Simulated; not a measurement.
# The band structure of ZnBr₂

A single layer of ZnBr₂ with a square cell, 3.0 Å from its lowest to its highest nuclei; a = 3.912 Å in the plane. The plot shows bands taken from a PBE calculation by the program (a plane-wave cutoff of 420 eV and 7 × 7 × 1 k-points). Zero is the top of the valence band.

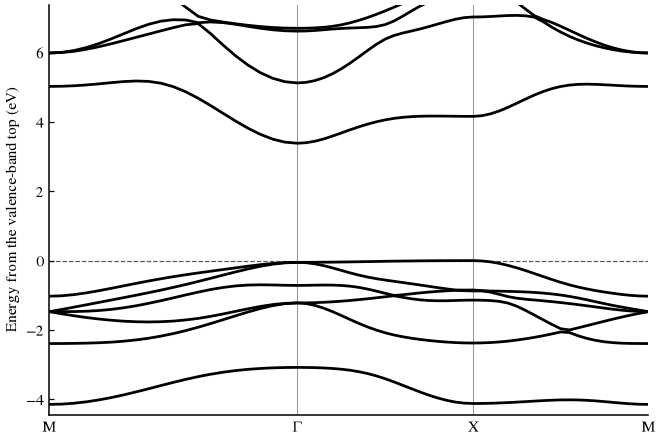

## Exercises

1. Where on the path is the highest filled state?
2. Where is the bottom of the conduction band?
3. Is the gap on this path direct, and how large is it?

## Answers

1. At X.
2. At Γ.
3. Indirect, 3.38 eV; the smallest vertical gap is 3.44 eV.

Gaps from PBE tend to fall short of measured ones, often by a third or more. Spin–orbit coupling isn't included.

Measured cost: 2.8 s on 4 threads of Intel Xeon 6975P-C (Granite Rapids), shared host (SCF and bands, PBE, ZnBr2, 3 atoms, k-mesh 7×7×1, cutoff 420 eV).
